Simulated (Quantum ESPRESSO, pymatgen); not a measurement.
# Lattice constants of AuTe₂: measured and computed

Calaverite (AuTe₂) in the monoclinic space group C2/m; a = 7.189 Å, b = 4.407 Å, c = 5.069 Å and β = 90.0°, as measured (doi:10.1107/S0108768192007286). The cell and the atoms were relaxed at zero pressure with three functionals in Quantum ESPRESSO.

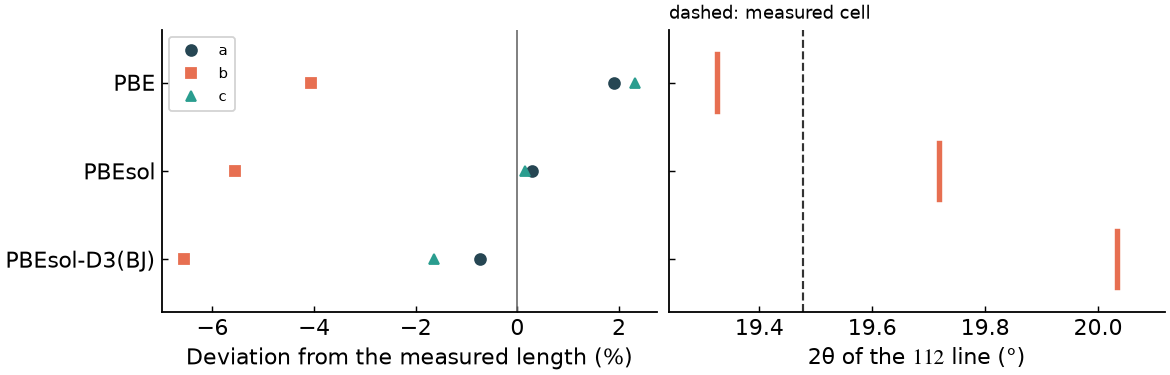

The volume deviates by −8.8 % with PBEsol-D3(BJ), the smallest cell, to +0.0 % with PBE, the largest. The dispersion correction in PBEsol-D3(BJ) makes the cell's volume 3.8 % smaller than with PBEsol alone, most of all along c. In a powder pattern that matters: with Mo Kα radiation (0.7107 Å) the (112) line stands at 19.48° for the measured cell and between 19.32° and 20.03° for the computed ones. The computed cells leave out thermal expansion and zero-point motion, which usually make a real cell slightly larger; the temperature of the measurement isn't recorded.

| functional | a (Å) | b (Å) | c (Å) | volume (%) |
| --- | --- | --- | --- | --- |
| measured | 7.189 | 4.407 | 5.069 |  |
| PBEsol-D3(BJ) | 7.136 | 4.118 | 4.986 | −8.8 |
| PBEsol | 7.209 | 4.162 | 5.077 | −5.1 |
| PBE | 7.325 | 4.228 | 5.186 | +0.0 |

Run times and hardware (Te2Au), on shared hosts:

| program | run | level | atoms | k-mesh | cutoff | hardware | wall time |
| --- | --- | --- | --- | --- | --- | --- | --- |
| pymatgen | X-ray powder pattern | – | – | – | – | 4 threads of Arm Neoverse V2 | 1.5 s |
| Quantum ESPRESSO's pw.x | cell relaxation | PBE | 3 | 9×9×7 | 544.2 eV | 4 MPI ranks of Arm Neoverse V2 | 7.6 min |
| Quantum ESPRESSO's pw.x | cell relaxation | PBEsol-D3(BJ) | 3 | 9×9×7 | 544.2 eV | 4 MPI ranks of Arm Neoverse V2 | 5.8 min |
| Quantum ESPRESSO's pw.x | cell relaxation | PBEsol | 3 | 9×9×7 | 544.2 eV | 4 MPI ranks of Arm Neoverse V2 | 6.1 min |

[This study's Quantum ESPRESSO runs used version 7.5.]
